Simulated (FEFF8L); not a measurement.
# InMo₃Se₃: extended fine structure at the Se K edge at several temperatures

InMo₃Se₃ (space group P6₃/m, No. 176), a = 9.751 Å and c = 4.516 Å. The EXAFS of the Se atoms was computed with FEFF from the structure: scattering paths within 5.5 Å, amplitude factor 1. Left: the oscillations, weighted by k². Right: the size of their Fourier transform over k from 3 to 14.5 1/Å. The nearest neighbours are four Mo at 2.64 to 2.72 Å, one In at 3.09 Å, four Se at 3.80 Å and two In at 4.29 Å.

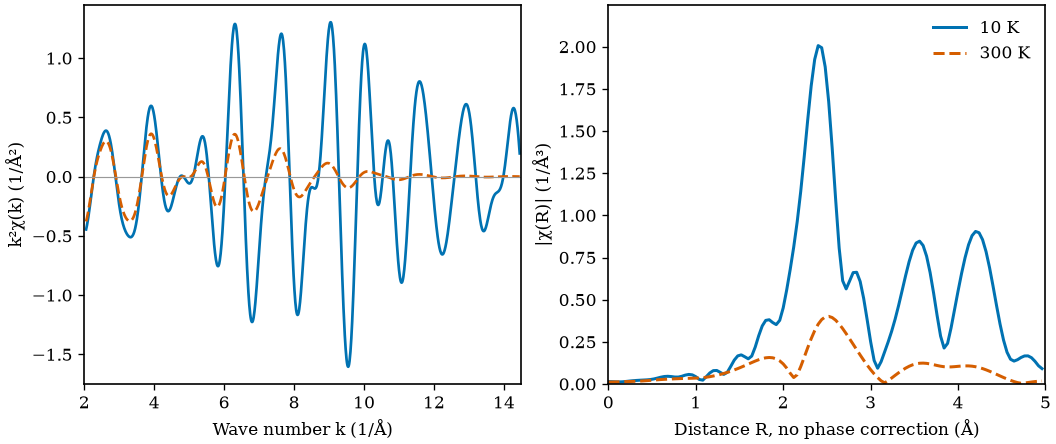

From 10 to 300 K the oscillations between 8 and 12 1/Å shrink to 9 % of their size, and the transform's peak at 2.41 Å, the highest at 10 K, to 20 %. The thermal motion of the atoms smears the distances, which damps the signal more the larger k is. Its size comes from a correlated Debye model with an assumed Debye temperature of 180 K, not from measured or computed vibrations. One Debye temperature serves for all pairs, so stiff bonds are damped too much and soft ones too little. One structure serves for all temperatures, so expansion and phase changes aren't included. The cell is a computed one, so distances may differ a little from measured ones.

Run times and hardware (FEFF8L, InMo3Se3, core hole full), all on 1 thread of Arm Neoverse N1, shared host:

| run | wall time |
| --- | --- |
| EXAFS paths | 15 s |
| EXAFS from stored paths | 0.1 s |

Each time is that of one step. Some steps read the files of earlier runs, which need not all be listed here.
